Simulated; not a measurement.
# Band structure of AgI under strain

AgI (space group F4̄3m, No. 216), with a = 6.473 Å. An LDA calculation by the program (a plane-wave cutoff of 420 eV and 8 × 8 × 8 k-points). Changes of the cell edges count from the unstrained cell. Each panel has its zero at its own valence-band top.

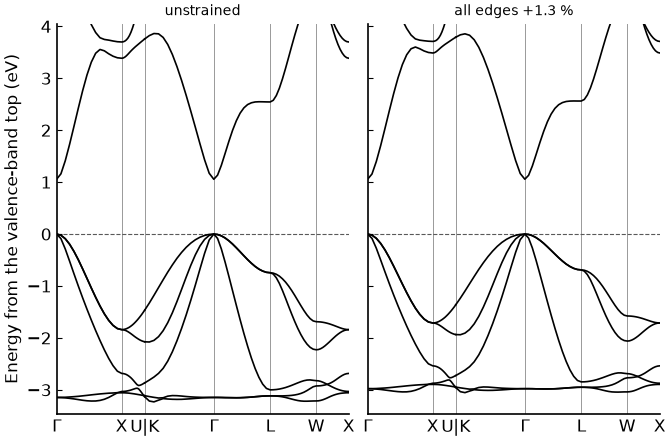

| cell | gap on the path (eV) | smallest vertical gap (eV) | valence top | conduction bottom |
| --- | --- | --- | --- | --- |
| unstrained | 1.05 | 1.05 | Γ | Γ |
| all edges +1.3 % | 1.06 | 1.06 | Γ | Γ |

The gap on this path changes by less than 0.01 eV. Gaps from LDA tend to fall short of measured ones, often by a third or more. Spin–orbit coupling is left out; with I in the crystal it would split and shift some of these bands, gaps included.

Measured cost of the runs behind these results (SCF, bands and DOS, LDA, AgI, 2 atoms, k-mesh 8×8×8, cutoff 420 eV, dense mesh 14×14×14): 2 runs, 12 to 13 s each, on 2 threads of Arm Neoverse V2, shared host.
